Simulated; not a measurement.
# Sensitivity of the G0W0 gap of ZrSe2 (P-3m1)

A base run on ZrSe2 (P-3m1), then changed inputs.

Calculated with an electronic-structure code; G0W0 on PBE, plane waves, PAW; PAW set soft_1.

## Step 1: The structure

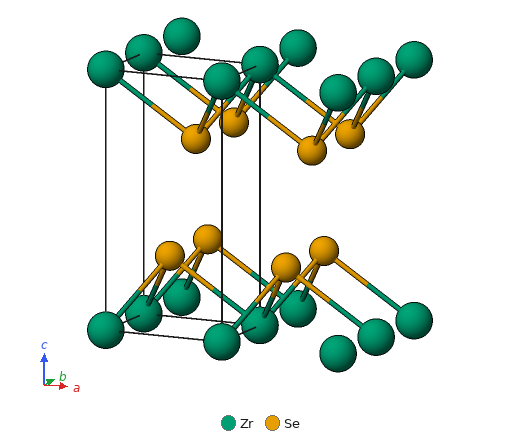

The starting structure, seen slightly off an axis (zirconium teal, selenium orange). 2×2×1 cells are drawn. Bonds to atoms that aren't drawn are left out. Some periodic images of atoms are drawn too.

Structure file:

```cif
data_structure
_symmetry_space_group_name_H-M 'P-3m1'
_symmetry_Int_Tables_number 164
_cell_length_a 3.7660
_cell_length_b 3.7660
_cell_length_c 6.1500
_cell_angle_alpha 90.000
_cell_angle_beta 90.000
_cell_angle_gamma 120.000
_cell_volume 75.54
loop_
_atom_site_label
_atom_site_type_symbol
_atom_site_symmetry_multiplicity
_atom_site_Wyckoff_symbol
_atom_site_fract_x
_atom_site_fract_y
_atom_site_fract_z
_atom_site_occupancy
Zr1 Zr 1 a 0.00000 0.00000 0.00000 1
Se1 Se 2 d 0.66667 0.33333 0.74195 1
```

Geometry: measured lattice cell, ions relaxed with PBE; the structure entry is the Materials Project's. The runs that relaxed it are not among those shown.

## Step 2: The base run: 6×6×4 mesh, 79 empty bands, screening to 60 eV, PAW set soft_1 files

G0W0 replaces the xc potential by the self-energy, built once from these orbitals. Only a window of levels is corrected, while the sums run over the empty bands that the input names. This step takes PAW set soft_1 files.

input.yaml reads:

```yaml
crystal:
  lattice:
    - [3.766, 0.0, 0.0]
    - [-1.883, 3.261452, 0.0]
    - [0.0, 0.0, 6.15]
  atoms:
    - { symbol: Zr, position: [0.0, 0.0, 0.0] }
    - { symbol: Se, position: [0.6666666667, 0.3333333333, 0.7419461872] }
    - { symbol: Se, position: [0.3333333333, 0.6666666667, 0.2580538128] }
kpoints:
  mp_grid: { grid: [6, 6, 4] }
hamiltonian:
  xc: pbe
  pseudopotentials: { kind: paw, paw: { folder: soft_1 } }
scf:
  occupations: { method: fixed }
gw:
  n_empty_bands: 79
  ecut_chi: 60
  qp_bands: [v2, c2]
  qp_kpoints: band_edges
  screening: { model: contour_deformation }
```

Started as:

```sh
$ dft run input.yaml --threads 3 --pin off --max-ram 92160MiB --backend cuda --events-out ev --progress --plain --runs-dir out --devices 1 --max-vram 13GiB
```

Numbers of over 12 decimals in the logs are rounded to 6 here.

Output:

```text
GPUs: using 1 of 1 available (devices: 1).
Engine: dft, x86_64-unknown-linux-gnu
Pseudopotentials: kind: paw
Pseudopotential: Zr, paw, valence charge 12, recommended cutoff 420 eV (normal), soft_1/Zr.paw
Pseudopotential: Se, paw, valence charge 16, recommended cutoff 420 eV (normal), soft_1/Se.paw
Functional definition: PBE
  parameter kappa = 0.804
  parameter beta = 0.066725
  exchange = pbe_x(kappa = kappa, mu = beta*pi^2/3)
  correlation = pbe_c(beta = beta)
device memory: the entry about to start is reckoned to put 0.8 GiB on a device that reports 30.6 GiB free (of which the cap on the GPU budget leaves the run 13.0 GiB)
GPU FFT provider: cuFFT
GPU libraries: cuBLAS 13.8.2, cuFFT 12.4.0, cuSOLVER 12.3.4
Crystal: 3 atoms, lattice volume = 75.538 Å³
Basis set: ecut = 420 eV, 1473 PW (Γ)
Bands: 27, of which v1, the nominal top of the filled ones, is band 22 counted from 1 (21 counted from 0)
Symmetry: 12 space group operations
Space group: P-3m1 (ITA 164), of the structure as read, at distance tolerance 4.2e-5 Å
k-points: 24 of 144
Non-local potential: Zr, projectors of the file, l = 0: 3, l = 1: 2, l = 2: 2, l = 3: 1
Non-local potential: Se, projectors of the file, l = 0: 2, l = 1: 2, l = 2: 3, l = 3: 1
PAW form: soft (Blöchl's): semilocal exchange-correlation on the pseudo side does not see the compensation charge
PAW one-centre angular grid: Zr, 590 points (default); XC on 64 Gauss nodes
PAW one-centre angular grid: Se, 590 points (default); XC on 64 Gauss nodes
Initial density: superposition of atomic densities (chi_scale 0.1, normalization cell, long waves kept (reshape's long-wave potential 0.07 eV rms))
Initial wavefunctions: pseudopotential atomic-orbital guess
GPU buffer pool allocated for 32805 grid points (all kernels)
GPU transforms: local potential and band sums: pruned to the plane-wave sphere, on 25×25×45
Functional: x = pbe(κ = 0.804, μ = 0.219515), c = pbe(β = 0.066725)
SCF iter   1: F=—  HF=-15129.163883 eV  |F-HF|=—  |Δ(HF+E_count)|=         —  Δρ=8.51e-2  dr2=2.20e1  ethr=3.10e-3  ⟨swp⟩=4.5  Hψ=2233  notcnv=0  defer=55
preconditioner: auto → Resta (q_TF=auto, 2.493 Å⁻¹)  ε∞=7.1  [insulator: Δε(μ)=0.000 eV  Ē_g=6.896 eV  n_scr=22 (ndim 8)  ℏωp=17.1 eV  f_vac=0.019  ε∞_Penn≈7.1]
SCF iter   2: F=—  HF=-15126.386191 eV  |F-HF|=—  |Δ(HF+E_count)|=    2.78e0  Δρ=3.13e-2  dr2=9.68e-1  ethr=3.10e-3  ⟨swp⟩=3.1  Hψ=1525  notcnv=0  defer=63
SCF iter   3: F=—  HF=-15126.141412 eV  |F-HF|=—  |Δ(HF+E_count)|=   2.45e-1  Δρ=1.77e-2  dr2=3.44e-1  ethr=2.20e-3  ⟨swp⟩=2.5  Hψ=1147  notcnv=0  defer=66
SCF iter   4: F=—  HF=-15126.066436 eV  |F-HF|=—  |Δ(HF+E_count)|=   7.50e-2  Δρ=3.74e-3  dr2=3.11e-2  ethr=7.83e-4  ⟨swp⟩=2.0  Hψ=868  notcnv=0  defer=61
[...]
E_xc         = -326.082681
  E_vxc        = -365.027908  (∫ρ·V_xc dr)
  E_paw        = -7223.317812  (= ΣΔE_a)
  E_vpaw       = -469.640781  (= ΣTr[D̂ρ^β])
  E_aug_tail   = -0.000795  (compensation charges beyond the density's cutoff)
  E_ewald      = -4405.941730
  E_smearing   = -0.000000  (= −TS)
  E_closure    = 0.000000  (closes the sum)
  Σ components = -15126.060735   (vs F -15126.060735, Δ=0.00e0)
--- Band table (eV; the first three rows and the last of 24) ---
  k-point 0: bands = [... 18 lower, 6.1827, 8.8047, 8.8047, 8.8372, 9.8656, 9.8656, 10.2250, 12.9710, ... 1 higher]
  k-point 1: bands = [... 18 lower, 6.2120, 7.7274, 8.6989, 8.6989, 9.8502, 9.8502, 10.5619, 13.1924, ... 1 higher]
  k-point 2: bands = [... 18 lower, 6.2429, 6.5615, 8.5971, 8.5971, 9.8341, 9.8341, 10.6772, 13.4271, ... 1 higher]
  k-point 23: bands = [... 18 lower, 5.4612, 6.3041, 6.7447, 6.7447, 10.6513, 10.9213, 10.9213, 13.7282, ... 1 higher]
--- G₀W₀: contour deformation, 8 samples at zero and on the imaginary axis and 1 off it, 144 q-points, 79 empty bands' worth ---
  eigenvalues of the whole cell's RPA ε∞ on this k-mesh (on a slab, of 1 + 4πα/V) = 8.1964, 23.3847, 23.3847; static W/v taken at q = 0 is 0.049689
  bands read: the sum over 101 bands ends inside a degenerate multiplet in 1 slot, whose members it reads at an even weight; the widest, k=2: bands 101 to 102 (counted from 1) at 1/2 each
  gw.qp_kpoints: band_edges: 16 of 24 stored k-points solved, in 1 pass; an edge of the gap read off the rows below is read off those points alone
    valence top: of the k-points left out ik 14 came nearest to being solved in a further pass, in band 22 (counted from 1, as in the quasiparticle table): it holds the edge there only if its correction is more favourable than any solved in that band by at least 0.824 eV; those differ by 0.150 eV
    conduction bottom: of the k-points left out ik 5 came nearest to being solved in a further pass, in band 23 (counted from 1, as in the quasiparticle table): it holds the edge there only if its correction is more favourable than any solved in that band by at least 0.765 eV; those differ by 0.154 eV
    ik  band        ε_KS         Σx   Σc(E_QP)       V_xc       Z   E_QP_lin       E_QP  E_QP is
     0    21      8.8047   -17.5091     1.6926   -15.7767  0.7458     8.7649     8.7649  root
     0    22      8.8372   -17.4263     1.7469   -15.6339  0.7435     8.7916     8.7917  root
     0    23      9.8656   -10.5772    -4.7444   -15.9743  0.7214    10.5363    10.5183  root
     0    24      9.8656   -10.5772    -4.7444   -15.9743  0.7214    10.5363    10.5183  root
     1    21      8.6989   -17.4485     1.7348   -15.6628  0.7447     8.6479     8.6480  root
     1    22      8.6989   -17.4485     1.7348   -15.6628  0.7447     8.6479     8.6480  root
     1    23      9.8502   -10.5432    -4.7352   -15.9272  0.7220    10.5167    10.4989  root
     1    24      9.8502   -10.5432    -4.7352   -15.9272  0.7220    10.5167    10.4989  root
[...]
23    21      6.7447   -17.8330     2.4807   -15.3171  0.7005     6.7094     6.7095  root
    23    22      6.7447   -17.8330     2.4807   -15.3171  0.7005     6.7094     6.7095  root
    23    23     10.6513   -10.1284    -5.4355   -16.2092  0.7023    11.3180    11.2966  root
    23    24     10.9213   -10.1288    -5.1900   -15.9232  0.7000    11.5417    11.5257  root
[key lines of the parts left out:]
SCF converged after 10 iterations
Free energy (F): -15126.060735 eV
Fermi energy:    8.837168 eV
```

The job ended after 22 s (1 × NVIDIA H100 80GB HBM3 (shared by 6 runs) with 3 threads of AMD EPYC 7R13 (Zen 3), shared host; peak memory 1.1 GiB).

In the SCF lines HF is the Harris–Foulkes energy and dr2 the Hartree energy of the density residual, in eV; the loop may stop once dr2 is under the threshold and the program's other checks hold. Hψ counts applications of the Hamiltonian.

This step gave:

| Item | Value |
| --- | --- |
| bands summed | 101 |
| RPA ε∞ on this mesh (eigenvalues) | 8.196, 23.38, 23.38 |
| plane waves in the screening matrix | 85 |
| q-points in the mesh | 144 |
| G0W0 gap on the mesh | 0.7442 eV |
| k of the valence top | 0, 0, 0 |
| k of the conduction bottom | 0, -0.5, -0.5 |
| starting gap on the mesh | 0.1989 eV |
| Z at the valence top | 0.7435 |
| Z at the conduction bottom | 0.7373 |
| least direct G0W0 gap on the computed points | 1.727 eV |

The gap on the mesh goes from 0.20 eV to 0.74 eV, a correction of +0.55 eV. Between the two edge states, bare exchange in place of the xc potential would open the gap by 6.30 eV, and correlation takes back 5.76 eV.

## Step 3: Variant: static remainder

This step: G0W0 on PBE, plane waves, norm-conserving pseudopotentials.

input.yaml, the sections that differ from step 2:

```yaml
kpoints:
  mp_grid: { grid: [6, 6, 2] }
hamiltonian:
  xc: pbe
  pseudopotentials: { kind: nc }
gw:
  n_empty_bands: 79
  ecut_chi: 100
  qp_bands: [v2, c2]
  qp_kpoints: band_edges
  screening: { model: contour_deformation }
  static_remainder: true
# crystal, scf: as in step 2
```

Output:

```text
Warning: gw takes pair_densities: pseudo, which can misplace gaps by tens of per cent, since gw.static_remainder lacks the terms of the atoms
GPUs: using 1 of 1 available (devices: 1).
[...]
GPU FFT provider: cuFFT
GPU libraries: cuBLAS 13.8.2, cuFFT 12.4.0, cuSOLVER 12.3.4
Crystal: 3 atoms, lattice volume = 75.538 Å³
Basis set: ecut = 1170.089609 eV, 6827 PW (Γ)
Bands: 27, of which v1, the nominal top of the filled ones, is band 22 counted from 1 (21 counted from 0)
[... 1 set-up line as in the run before ...]
[...]
k-points: 14 of 72
[...]
GPU buffer pool allocated for 145800 grid points (all kernels)
[...]
SCF iter   1: F=—  HF=-7982.862562 eV  |F-HF|=—  |Δ(HF+E_count)|=         —  Δρ=9.73e-2  dr2=2.72e1  ethr=3.10e-3  ⟨swp⟩=5.4  Hψ=1568  notcnv=0  defer=38
[...]
SCF iter   9: F=-7979.152965 eV  HF=-7979.152965 eV  |F-HF|=1.84e-8  |Δ(HF+E_count)|=   7.38e-7  Δρ=4.00e-6  dr2=1.43e-8  ethr=2.27e-10  ⟨swp⟩=13.6  Hψ=1938  notcnv=0
SCF 1 converged in 9 iterations: F = -7979.152965 eV  dr2 = 1.43e-8
[...]
NSCF: frozen V_eff on 14 k-points, pencils in batches of 32, up to order 108
[...]
NSCF: frozen V_eff on 14 k-points
G₀W₀ screening: q 1/14
[... further progress lines ...]
SCF converged after 9 iterations
Free energy (F): -7979.152965 eV
[...]
Internal energy: -7979.152965 eV  (E = F + TS)
E sigma→0 (E₀):  -7979.152965 eV
Fermi energy:    9.518279 eV
[...]
--- Band table (eV; the first three rows and the last of 14) ---
  k-point 0: bands = [... 18 lower, 6.8548, 9.4777, 9.4777, 9.5183, 10.5334, 10.5334, 10.8959, 13.6436, ... 1 higher]
  k-point 1: bands = [... 18 lower, 6.9147, 7.2334, 9.2705, 9.2705, 10.5020, 10.5020, 11.3538, 14.0990, ... 1 higher]
  k-point 2: bands = [... 18 lower, 6.9778, 7.7654, 8.7516, 9.2724, 10.4636, 11.2523, 11.3381, 13.3717, ... 1 higher]
  k-point 13: bands = [... 18 lower, 6.1346, 6.9794, 7.4287, 7.4287, 11.3193, 11.5903, 11.5903, 14.3974, ... 1 higher]
[...]
static-remainder magnitude (band-truncation diagnostic): 0.9395 eV
[...]
`?` marks the rows in doubt; gw_qp.tsv's column doubts and the gw_qp event give each row's grounds
[...]
0    21      9.4777   -17.2750     1.9025   -14.2510  0.7418     8.3103     8.3562  root
     0    22      9.5183   -17.3470     2.0928   -14.1427  0.7350     8.3568     8.4068  root
     0    23     10.5334    -8.7338    -5.0389   -14.0037  0.7176    10.7662    10.7644  root
     0    24     10.5334    -8.7338    -5.0389   -14.0037  0.7176    10.7662    10.7644  root
     1    21      9.2705   -17.1797     1.9936   -14.0746  0.7389     8.1112     8.1590  root
     1    22      9.2705   -17.1797     1.9936   -14.0746  0.7389     8.1112     8.1590  root
     1    23     10.5020    -8.6720    -5.0295   -13.9304  0.7187    10.7323    10.7309  root
     1    24     10.5020    -8.6720    -5.0295   -13.9304  0.7187    10.7323    10.7309  root
[...]
7    21      8.5111   -17.1232     2.3877   -13.6848  0.7262     7.4104     7.4604  root ?
     7    22      8.5111   -17.1232     2.3877   -13.6848  0.7262     7.4104     7.4604  root ?
[...]
13    21      7.4287   -17.3110     2.6473   -13.8655  0.6969     6.5969     6.6304  root
    13    22      7.4287   -17.3110     2.6473   -13.8655  0.6969     6.5969     6.6304  root
    13    23     11.3193    -8.1784    -5.7377   -14.1183  0.6993    11.5231    11.5215  root
    13    24     11.5903    -8.3948    -5.4582   -13.9263  0.6943    11.6638    11.6637  root
```

Wall time 19 s (1 × NVIDIA H100 80GB HBM3 (shared by 6 runs) with 3 threads); peak memory 1.2 GiB; 19 s of CPU time.

Against the base:

| setting | base | variant |
| --- | --- | --- |
| files | PAW set soft_1 | norm-conserving |
| mesh | 6×6×4 | 6×6×2 |
| screening cutoff (eV) | 60 | 100 |
| static remainder | - | true |

| quantity | variant | base |
| --- | --- | --- |
| starting gap on the mesh | 0.189 | 0.199 |
| G0W0 gap on the mesh | 1.384 | 0.744 |
| least direct G0W0 gap on the computed points | 2.330 | 1.727 |
| Z at the valence top | 0.735 | 0.743 |
| Z at the conduction bottom | 0.733 | 0.737 |

## Step 4: What came out

```json
{
 "base": "0.74 eV, 22 s",
 "static remainder": "1.38 eV, 19 s"
}
```

In words: Static remainder: the gap moves by +0.64 eV (the plane-wave cutoff goes from 420 to 1170.09 eV); such settings are too crude to quote. The variant differs from the base in files, mesh, screening cutoff and static remainder together, so the change can't be laid to one of them. This option needs pseudo pair densities, which the log warns can misplace gaps. All runs here use a coarse mesh and modest cutoffs; they test settings and are not final values. The 6×6×4 mesh is coarse for this cell (its supercell is 23 Å along the shortest edge). The RPA ε∞ on it, from the PBE start, is 8.20 and 23.38; such meshes misread the long-range screening, most where the gap is narrow. The many-body steps are scalar-relativistic: spin-orbit coupling is not in them.

[Paths, hosts, dates, memory and timing lines, banners, echoed tables and standing remarks are left out of the program output.]

[Logs are printed without paths, hosts, clocks, repeated set-up lines and the standing remarks that a program may print on its own settings, such as how far it seeks lower states.]

[Runs of the session that timed out or met a known fault of the program may be left out.]

[Cells called generated may have been cut or substituted from an entry of the Crystallography Open Database or the Materials Project.]

[Hosts, paths, dates, database ids (printed as entryN), source tags and the programs' standing remarks are cut or masked in the printed files.]
